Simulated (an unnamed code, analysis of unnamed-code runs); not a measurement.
**F_O under the (001) surface of Sr2SnO4: energy against depth**

Question: does neutral F_O prefer the (001) surface of Sr2SnO4 or the inside, and by how much? The same defect is put at one site in each of several layers from the top towards the middle of one slab. Model: a cell of 56 host atoms with 1 O taken out and 1 F put in.

Calculated with the unnamed code; plane-wave PAW DFT, PBE; a slab with vacuum, neutral defects.

## 1. Set-up

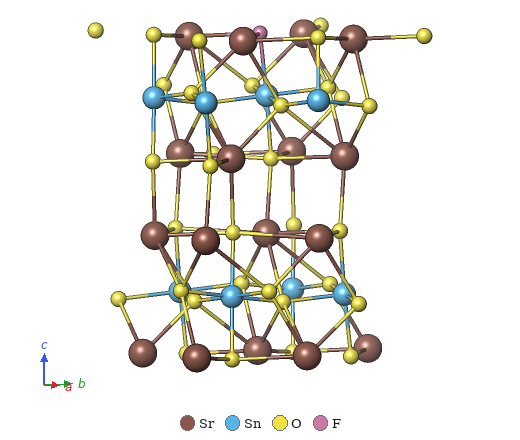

The starting structure, seen from the side, with the c axis up (strontium brown, tin blue, oxygen yellow, fluorine pink). Bonds to atoms that aren't drawn are left out. Some periodic images of atoms are drawn too.

The cell holds 56 atoms: 16 Sr, 8 Sn, 31 O and 1 F. Cell: a = 8.128 Å, b = 8.128 Å, c = 23.000 Å, α = 90.0°, β = 90.0°, γ = 90.0°. It derives from Sr2SnO4 (space group I4/mmm), repeated 2×2×1. Vacuum lies along c. Nearest the centre at fractional (0.522, 0.470, 0.730): F8 at 0.00 Å, Sn5 at 2.08 Å, Sr29 at 2.50 Å, Sr1 at 2.56 Å, O10 at 2.92 Å, O9 at 2.93 Å, O23 at 2.97 Å, O38 at 2.98 Å.

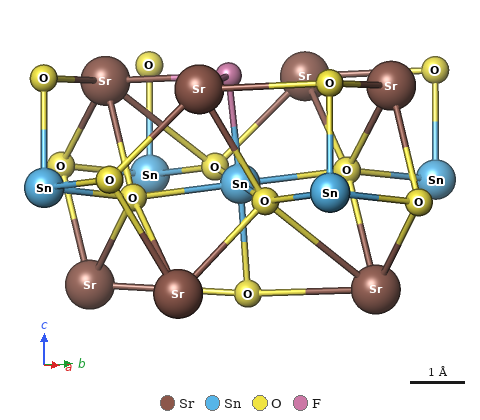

The atoms within 5 Å of the centre.

Coordinates:

```xyz
56
Lattice="8.1284 0.0000 0.0000 0.0000 8.1284 0.0000 0.0000 0.0000 23.0000" Properties=species:S:1:pos:R:3
Sr    2.3068    2.1512   16.6409
Sr    3.7941    3.9339    6.3492
Sr    4.1655    4.0833   10.2092
Sr    1.9357    2.0016   12.7806
Sn    4.1173    4.1167   14.7383
Sn    1.9837    1.9683    8.2515
O     1.8563    2.2686    6.1995
F     4.2448    3.8164   16.7903
O     3.7105    2.0786   14.4983
O     2.0839    4.5330   14.9670
O     3.9709    4.3436   12.6516
O     2.1304    1.7413   10.3383
O     2.3902    4.0064    8.4918
O     4.0172    1.5520    8.0229
Sr    2.1588    6.3635   16.6408
Sr    3.9421    7.8502    6.3492
Sr    4.0913    8.2216   10.2092
Sr    2.0096    5.9917   12.7806
Sn    4.1245    8.1738   14.7384
Sn    1.9764    6.0396    8.2514
O     2.2773    5.9121    6.1996
O     3.8237    8.3014   16.7902
O     4.5409    6.1404   14.9671
O     2.0863    7.7669   14.4979
O     4.3515    8.0274   12.6516
O     1.7498    6.1862   10.3384
O     1.5601    8.0730    8.0227
O     4.0147    6.4463    8.4919
Sr    6.2225    2.2989   16.6409
Sr    8.0069    3.7855    6.3487
Sr    8.1553    4.1576   10.2092
Sr    6.0741    1.9278   12.7806
Sn    8.1887    4.1092   14.7384
Sn    6.0408    1.9756    8.2516
O     6.3413    1.8481    6.1996
O     7.8882    4.2363   16.7904
O     8.6051    2.0758   14.9669
O     6.1505    3.7027   14.4984
O     8.4153    3.9626   12.6516
O     5.8141    2.1222   10.3383
O     5.6244    4.0090    8.0232
O     8.0790    2.3822    8.4918
Sr    6.3711    6.2145   16.6408
Sr    7.8584    7.9984    6.3490
Sr    8.2296    8.1472   10.2092
Sr    5.9999    6.0663   12.7806
Sn    8.1815    8.1806   14.7384
Sn    6.0480    6.0326    8.2512
O     5.9203    6.3332    6.1993
O     8.3088    7.8799   16.7903
O     7.7748    6.1424   14.4983
O     6.1481    8.5973   14.9669
O     8.0348    8.4074   12.6516
O     6.1944    5.8064   10.3382
O     6.4547    8.0708    8.4914
O     8.0812    5.6162    8.0225
```

The cell's shortest repeat is 8.1 Å.

## 2. The clean slab

The slab is cut stoichiometric, symmetric and without a dipole, at the in-plane lattice of the database's bulk structure, and all its atoms relax. Miller indices refer to pymatgen's conventional standard cell, whose axes can be ordered otherwise than in the space-group symbol.

slab/input.yaml reads:

```yaml
crystal:
  lattice:
    - [4.064182, 0.0, 0.0]
    - [0.0, 4.064182, 0.0]
    - [0.0, 0.0, 23.0]
  atoms:
    - { symbol: Sr, position: [0.5, 0.5, 0.717678] }
    - { symbol: Sr, position: [1.0, 1.0, 0.282322] }
    - { symbol: Sr, position: [1.0, 1.0, 0.4429595] }
    - { symbol: Sr, position: [0.5, 0.5, 0.5570405] }
    - { symbol: Sn, position: [1.0, 1.0, 0.6373593] }
    - { symbol: Sn, position: [0.5, 0.5, 0.3626407] }
    - { symbol: O, position: [0.5, 0.5, 0.2728862] }
    - { symbol: O, position: [1.0, 1.0, 0.7271138] }
    - { symbol: O, position: [1.0, 0.5, 0.6373593] }
    - { symbol: O, position: [0.5, 1.0, 0.6373593] }
    - { symbol: O, position: [1.0, 1.0, 0.5476048] }
    - { symbol: O, position: [0.5, 0.5, 0.4523952] }
    - { symbol: O, position: [0.5, 1.0, 0.3626407] }
    - { symbol: O, position: [1.0, 0.5, 0.3626407] }
basis:
  ecutwfc: 420
  xc_grid: 2
hamiltonian:
  xc: pbe
  pseudopotentials: { kind: paw, paw: { folder: soft_1 } }
kpoints:
  mp_grid: { grid: [4, 4, 1] }
scf:
  occupations: { method: fermi_dirac, width: 0.01 }
  max_iter: 100
relax:
  f_tol: 0.01
  max_steps: 100
  random_displacement: { amplitude: 0.03, seed: 3505 }
output:
  forces: true
  eigenvalues: true
```

On the command line:

```bash
$ dft run input.yaml --threads 32 --pin off --max-ram 84787MiB --backend cuda --events-out ev --progress --plain --runs-dir out --max-vram 78GiB
```

The log of the run:

```text
[...]
Engine: dft, aarch64-unknown-linux-gnu
[...]
Pseudopotential: Sr, paw, valence charge 10, recommended cutoff 420 eV (normal), soft_1/Sr.paw
Pseudopotential: Sn, paw, valence charge 14, recommended cutoff 420 eV (normal), soft_1/Sn.paw
Pseudopotential: O, paw, valence charge 6, recommended cutoff 420 eV (normal), soft_1/O.paw
Functional definition: PBE
[...]
Crystal: 14 atoms, lattice volume = 379.904 Å³
Basis set: ecut = 420 eV, 7477 PW (Γ), exchange–correlation on 60×60×320 points (8 copies of the dense FFT grid, shifted against one another)
Bands: 72, of which v1, the nominal top of the filled ones, is band 58 counted from 1 (57 counted from 0)
[...]
k-points: 10 of 16 (time reversal used)
[...]
preconditioner: auto → Resta (q_TF=auto, 2.239 Å⁻¹)  ε∞=2.5  [insulator: Δε(μ)=2.519 eV  Ē_g=16.038 eV  σ=0.010 eV  W_gap=1.00  n_scr=72 (ndim 8)  ℏωp=19.8 eV  f_vac=0.432  D(μ)=0.00/eV (n_scr^D=0)  ε [...]
SCF iter   2: F=—  HF=-30776.395030 eV  |F-HF|=—  |Δ(HF+E_count)|=   1.92e-1  Δρ=4.57e-3  dr2=8.42e-2  ethr=6.84e-4  ⟨swp⟩=4.3  Hψ=1601  notcnv=0  defer=70
[...]
SCF iter   7: F=-30776.380972 eV  HF=-30776.380971 eV  |F-HF|=1.04e-6  |Δ(HF+E_count)|=   2.41e-7  Δρ=3.96e-5  dr2=4.71e-6  ethr=5.33e-8  ⟨swp⟩=19.6  Hψ=4779  notcnv=0
SCF 2 converged in 7 iterations: F = -30776.380972 eV  dr2 = 4.71e-6
[...]
SCF 5 converged in 6 iterations: F = -30776.714218 eV  dr2 = 3.14e-8
relax step   5: F+E_penalty+E_count = -30776.71421814 eV  Δ(F+E_penalty+E_count) = -2.155e-4 eV  max|allowed force component| = 7.434e-3 eV/Å  Δτ_max = 0.0070 Å  (6 SCF iters, accepted)
SCF converged after 6 iterations
[...]
--- Band table (eV; the first three rows and the last of 10) ---
[...]
--- Relaxed structure (5 steps of the walk, 4 accepted, 0 SCFs on fresh bases) ---
[...]
```

Wall time 4.8 s (1 × NVIDIA GB200 with 32 threads of Arm Neoverse V2, shared host); peak memory 1.1 GiB; 31 s of CPU time.

Step by step:

| step | energy less that of the first step (eV) | largest force component (eV/Å) |
| --- | --- | --- |
| 1 | 0.0000 | 0.9950 |
| 2 | 0.2554 | 1.5584 |
| 3 | -0.0753 | 0.1040 |
| 4 | -0.0776 | 0.0234 |
| 5 | -0.0778 | 0.0074 |

Relaxation step 2 was tried and not accepted.

The atoms that moved most (Å, from the sites as typed, ahead of the random displacement, the mean shift of all atoms taken out):

```
atom      dx      dy      dz  length
  O8  -0.007  -0.015   0.056   0.058
  O7  -0.004   0.011  -0.056   0.057
 Sn6   0.000  -0.001  -0.050   0.050
 Sn5   0.000   0.001   0.050   0.050
 Sr1   0.009   0.019   0.032   0.038
 O13   0.000   0.000  -0.037   0.037
 O10  -0.001   0.001   0.037   0.037
 O14   0.000   0.000  -0.037   0.037
```

The relaxed structure:

```
Sr Sn O
1.0
     4.06418    0.00000    0.00000
     0.00000    4.06418    0.00000
     0.00000    0.00000   23.00000
Sr Sn O
4 2 8
Direct
  0.50271 0.50323 0.71883
  0.00184 0.99483 0.28073
  0.00048 0.99852 0.44302
  0.50057 0.49875 0.55654
  0.00059 0.99884 0.63930
  0.50063 0.49838 0.36025
  0.49960 0.50143 0.27023
  0.99876 0.99499 0.72933
  0.00055 0.49854 0.63873
  0.50044 0.99876 0.63874
  0.00034 0.99835 0.54779
  0.50049 0.49865 0.45177
  0.50066 0.99863 0.36082
  0.00055 0.49860 0.36083
```

With the common shift taken out, atoms move by up to 0.06 Å from the bulk-cut sites, and by up to 0.06 Å along the normal.

On a dense mesh the slab's energy differs by under 1 meV an atom, so the sampling is kept; the layers are compared at one sampling, where most of this error should cancel, which was not tested.

## 3. Does the supercell reconstruct?

The clean supercell is relaxed from displaced atoms, since a reconstruction that only the larger cell allows would otherwise be counted to the defect.

pristine.relax/input.yaml reads:

```yaml
crystal:
  lattice:
    - [8.128364, 0.0, 0.0]
    - [0.0, 8.128364, 0.0]
    - [0.0, 0.0, 23.0]
  atoms:
    - { symbol: Sr, position: [0.25135518, 0.25161538, 0.71883256] }
    - { symbol: Sr, position: [0.50091831, 0.49741561, 0.2807268] }
    - { symbol: Sr, position: [0.50023874, 0.4992612, 0.44301835] }
    - { symbol: Sr, position: [0.25028555, 0.24937414, 0.55654446] }
[... 46 atom lines left out ...]
    - { symbol: O, position: [1.00027566, 0.7492695, 0.63872708] }
    - { symbol: O, position: [0.7502217, 0.99937797, 0.63873986] }
    - { symbol: O, position: [1.00017204, 0.99917698, 0.5477937] }
    - { symbol: O, position: [0.75024734, 0.74932458, 0.45176799] }
    - { symbol: O, position: [0.75032752, 0.99931443, 0.36081785] }
    - { symbol: O, position: [1.00027652, 0.74929865, 0.36082955] }
basis:
  ecutwfc: 420
  xc_grid: 2
hamiltonian:
  xc: pbe
  pseudopotentials: { kind: paw, paw: { folder: soft_1 } }
kpoints:
  mp_grid: { grid: [2, 2, 1] }
scf:
  occupations: { method: fermi_dirac, width: 0.01 }
  max_iter: 100
output:
  forces: true
relax:
  f_tol: 0.015
  max_steps: 80
  random_displacement: { amplitude: 0.05, seed: 3514 }
```

The log of the run:

```text
[...]
Crystal: 56 atoms, lattice volume = 1519.617 Å³
Basis set: ecut = 420 eV, 29653 PW (Γ), exchange–correlation on 120×120×320 points (8 copies of the dense FFT grid, shifted against one another)
Bands: 288, of which v1, the nominal top of the filled ones, is band 232 counted from 1 (231 counted from 0)
[...]
k-points: 4
[...]
SCF 2 converged in 7 iterations: F = -123106.212845 eV  dr2 = 3.60e-5
[...]
SCF 3 converged in 10 iterations: F = -123106.857688 eV  dr2 = 5.61e-8
[...]
SCF 4 converged in 8 iterations: F = -123106.956698 eV  dr2 = 1.11e-6
[...]
relax step   9: F+E_penalty+E_count = -123108.49550475 eV  Δ(F+E_penalty+E_count) = -7.063e-2 eV  max|allowed force component| = 1.484e-2 eV/Å  Δτ_max = 0.1648 Å  (9 SCF iters, dr2 threshold 4.10e-7 e [...]
[...]
relax step  10: F+E_penalty+E_count = -123108.49550489 eV  Δ(F+E_penalty+E_count) = -1.393e-7 eV  max|allowed force component| = 1.475e-2 eV/Å  Δτ_max = 0.0000 Å  (3 SCF iters, accepted)
[...]
relax step  14: F+E_penalty+E_count = -123108.49678170 eV  Δ(F+E_penalty+E_count) = -4.789e-8 eV  max|allowed force component| = 3.173e-3 eV/Å  Δτ_max = 0.0000 Å  (3 SCF iters, accepted)
[...]
--- Relaxed structure (14 steps of the walk, 12 accepted, 0 SCFs on fresh bases) ---
[...]
```

Run time: 12 s. Hardware: 1 × NVIDIA GB200 with 32 threads; peak memory 1.2 GiB; 53 s of CPU time.

Atoms end at most 0.55 Å from the small cell's positions: the larger cell lets the slab distort, and the defects are built on the new structure.

## 4. The defect, layer by layer

Each layer's defect is relaxed from random displacements. Layer 1 is shown in full.

layer1_M1.relax/input.yaml reads:

```yaml
crystal:
  lattice:
    - [8.128364, 0.0, 0.0]
    - [0.0, 8.128364, 0.0]
    - [0.0, 0.0, 23.0]
  atoms:
    - { symbol: Sr, position: [0.28379646, 0.26464819, 0.72351522] }
    - { symbol: Sr, position: [0.46677512, 0.4839766, 0.27605354] }
    - { symbol: Sr, position: [0.51246556, 0.50235507, 0.44387844] }
    - { symbol: Sr, position: [0.23814178, 0.24624676, 0.5556794] }
    - { symbol: Sn, position: [0.50653497, 0.50646441, 0.6407939] }
    - { symbol: Sn, position: [0.24404643, 0.2421476, 0.35876304] }
    - { symbol: O, position: [0.22837161, 0.27909469, 0.26954467] }
    - { symbol: F, position: [0.52222011, 0.46951995, 0.73001367] }
    - { symbol: O, position: [0.45649389, 0.25572356, 0.63036018] }
    - { symbol: O, position: [0.25637284, 0.55767516, 0.65074099] }
    - { symbol: O, position: [0.48852882, 0.53437419, 0.5500694] }
    - { symbol: O, position: [0.26209695, 0.21421959, 0.44949258] }
    - { symbol: O, position: [0.29405074, 0.49289297, 0.36920805] }
    - { symbol: O, position: [0.49421582, 0.19093968, 0.34882371] }
    - { symbol: Sr, position: [0.26558472, 0.78287036, 0.72351103] }
    - { symbol: Sr, position: [0.48498651, 0.96577642, 0.27605078] }
    - { symbol: Sr, position: [0.50333886, 1.01146936, 0.44387997] }
    - { symbol: Sr, position: [0.24722708, 0.73713014, 0.55568042] }
    - { symbol: Sn, position: [0.50742036, 1.00558786, 0.64079852] }
    - { symbol: Sn, position: [0.24315209, 0.74303077, 0.35875765] }
    - { symbol: O, position: [0.28016417, 0.7273426, 0.269547] }
    - { symbol: O, position: [0.47041462, 1.02129057, 0.73001064] }
    - { symbol: O, position: [0.55864974, 0.75542572, 0.6507432] }
    - { symbol: O, position: [0.25667512, 0.95553168, 0.63034166] }
    - { symbol: O, position: [0.53535104, 0.98757786, 0.55007136] }
    - { symbol: O, position: [0.21527315, 0.76106741, 0.44949376] }
    - { symbol: O, position: [0.19193609, 0.99318512, 0.34881443] }
    - { symbol: O, position: [0.49391133, 0.79306617, 0.36921187] }
    - { symbol: Sr, position: [0.76552806, 0.28282257, 0.7235168] }
    - { symbol: Sr, position: [0.98505673, 0.465713, 0.27602929] }
    - { symbol: Sr, position: [1.00331303, 0.51149404, 0.44387782] }
    - { symbol: Sr, position: [0.74727759, 0.23716566, 0.55567646] }
    - { symbol: Sn, position: [1.00741958, 0.50553749, 0.64079877] }
    - { symbol: Sn, position: [0.74318067, 0.24305077, 0.35876485] }
    - { symbol: O, position: [0.78014926, 0.22737024, 0.26954858] }
    - { symbol: O, position: [0.97045197, 0.52118007, 0.73001769] }
    - { symbol: O, position: [1.05865621, 0.25537837, 0.65073494] }
    - { symbol: O, position: [0.75666885, 0.45552531, 0.63036655] }
    - { symbol: O, position: [1.03530315, 0.48749981, 0.55006992] }
    - { symbol: O, position: [0.71528552, 0.26108659, 0.44949243] }
    - { symbol: O, position: [0.691949, 0.49321033, 0.34883428] }
    - { symbol: O, position: [0.99392147, 0.29307264, 0.36920909] }
    - { symbol: Sr, position: [0.78380975, 0.76454044, 0.72351105] }
    - { symbol: Sr, position: [0.96678473, 0.98401198, 0.2760421] }
    - { symbol: Sr, position: [1.01245353, 1.00232282, 0.44387973] }
    - { symbol: Sr, position: [0.73813864, 0.74631715, 0.55567855] }
    - { symbol: Sn, position: [1.0065329, 1.00643059, 0.64079851] }
    - { symbol: Sn, position: [0.74405517, 0.74216551, 0.35874929] }
    - { symbol: O, position: [0.72835106, 0.7791531, 0.26953626] }
    - { symbol: O, position: [1.02220036, 0.96943067, 0.7300115] }
    - { symbol: O, position: [0.95650058, 0.75567895, 0.6303589] }
    - { symbol: O, position: [0.7563786, 1.05769424, 0.65073516] }
    - { symbol: O, position: [0.98848894, 1.03433107, 0.55006878] }
    - { symbol: O, position: [0.76207659, 0.71434239, 0.44948872] }
    - { symbol: O, position: [0.79408995, 0.99291328, 0.36919316] }
    - { symbol: O, position: [0.99420129, 0.6909377, 0.34880529] }
basis:
  ecutwfc: 420
  xc_grid: 2
hamiltonian:
  xc: pbe
  pseudopotentials: { kind: paw, paw: { folder: soft_1 } }
kpoints:
  mp_grid: { grid: [2, 2, 1] }
magnetization:
  spin_polarized: true
  initial_magnetization: 1
  spin_locking: { lock_magnetization: hard }
scf:
  occupations: { method: fermi_dirac, width: 0.01 }
  max_iter: 80
output:
  forces: true
relax:
  f_tol: 0.03
  max_steps: 90
  random_displacement: { amplitude: 0.05, seed: 3506 }
```

The log of the run:

```text
[...]
Crystal: 56 atoms, lattice volume = 1519.617 Å³
Basis set: ecut = 420 eV, 29653 PW (Γ), exchange–correlation on 120×120×320 points (8 copies of the dense FFT grid, shifted against one another)
Bands: 289, of which v1, the nominal top of the filled ones, is band 233 counted from 1 (232 counted from 0)
[...]
SCF 1 converged in 11 iterations: F = -123348.319784 eV  dr2 = 8.01e-6
[...]
relax step   1: F+E_penalty+E_count = -123348.31978385 eV  Δ(F+E_penalty+E_count) = +0.000e0 eV  max|allowed force component| = 3.161e0 eV/Å  Δτ_max = 0.0000 Å  (11 SCF iters, dr2 threshold 2.25e-5 eV [...]
[...]
SCF 2 converged in 9 iterations: F = -123349.211170 eV  dr2 = 3.17e-5
[...]
SCF 3 converged in 8 iterations: F = -123349.449377 eV  dr2 = 2.01e-5
[...]
SCF 7 converged in 11 iterations: F = -123349.518235 eV  dr2 = 3.68e-8
relax step   7: F+E_penalty+E_count = -123349.51823480 eV  Δ(F+E_penalty+E_count) = -1.096e-2 eV  max|allowed force component| = 2.743e-2 eV/Å  Δτ_max = 0.0500 Å  (11 SCF iters, accepted)
SCF converged after 11 iterations
[...]
--- Relaxed structure (7 steps of the walk, 5 accepted, 0 SCFs on fresh bases) ---
[...]
```

Elapsed: 14 s, on 1 × NVIDIA GB200 with 32 threads; peak memory 1.4 GiB.

The steps of the relaxation:

```csv
step,energy less that of the first step (eV),largest force component (eV/Å)
1,0.0000,3.1609
2,-0.8914,0.7791
3,-1.1296,0.7387
4,-0.9587,0.7207
5,-1.1875,0.1008
6,-1.1843,0.1458
7,-1.1985,0.0274
```

Relaxation steps 4, 6 were tried and not accepted.

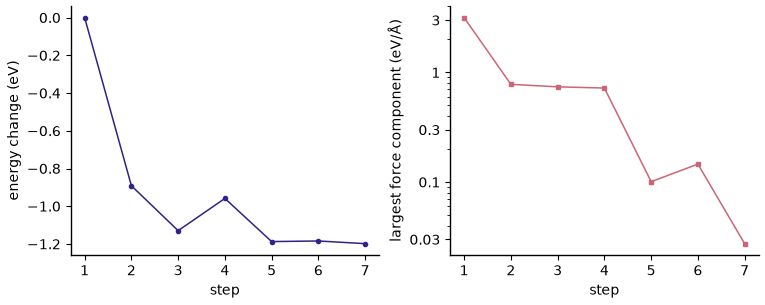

Energy and largest force along the relaxation.

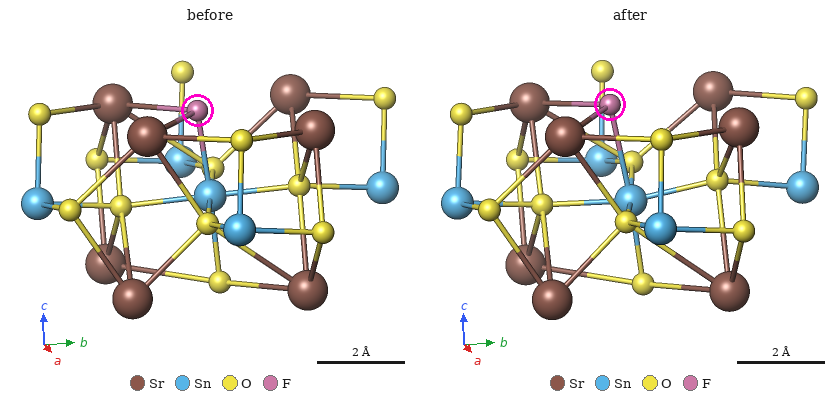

Before and after: the atoms that start within 5 Å of the centre. F8, which moves most, is ringed if it is among them.

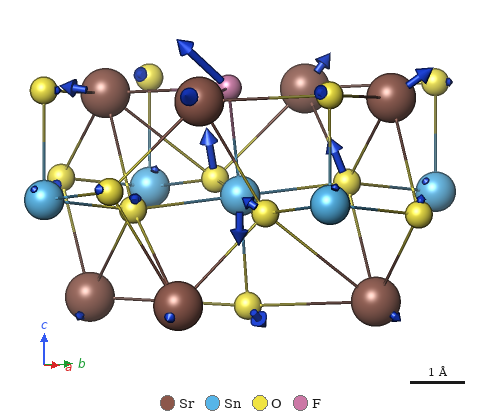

Displacements in the relaxation from the typed sites near the centre, exaggerated, the mean shift taken out; the longest in the cell stands for 0.25 Å.

The atoms that moved most (Å, from the sites as typed, ahead of the random displacement, the mean shift of all atoms taken out):

```
atom      dx      dy      dz  length
  F8   0.026  -0.189   0.155   0.246
 O10   0.031  -0.042   0.148   0.157
 O23  -0.006  -0.053   0.129   0.139
Sr29   0.102  -0.083   0.021   0.133
 Sn5  -0.021   0.006  -0.123   0.125
Sr43   0.053   0.077   0.068   0.116
 O50   0.025   0.104   0.005   0.107
 Sr1  -0.075  -0.072   0.014   0.105
```

Neighbours of F8 at the end:

```
atom  distance (Å)
 Sn5         2.389
Sr29         2.508
 Sr1         2.577
  O9         2.921
 O10         2.957
 O38         3.035
 O23         3.089
Sr43         3.434
 O22         3.462
```

All relaxations:

```csv
layer,depth (Å),moment (μB),outcome,structures computed,largest displacement from the input (Å),time
1,0.00,1,converged,7,0.25,14 s
2,1.82,1,converged,11,0.26,22 s
3,4.14,1,converged,9,0.27,14 s
```

The relaxation ends 21 meV an atom lower than the displaced start, with a largest force component of 0.027 eV/Å.

(Part 1 of 2 ends here.)

[Logs are printed without paths, hosts, clocks, repeated set-up lines and the standing remarks that a program may print on its own settings, such as how far it seeks lower states.]

[Hosts, paths, dates, database ids (printed as entryN), source tags and the programs' standing remarks are cut or masked in the printed files.]

[Maps of the electrostatic potential energy from the unnamed code leave out the sawtooth potential of an applied field or a dipole correction, so their vacuum need not be flat.]
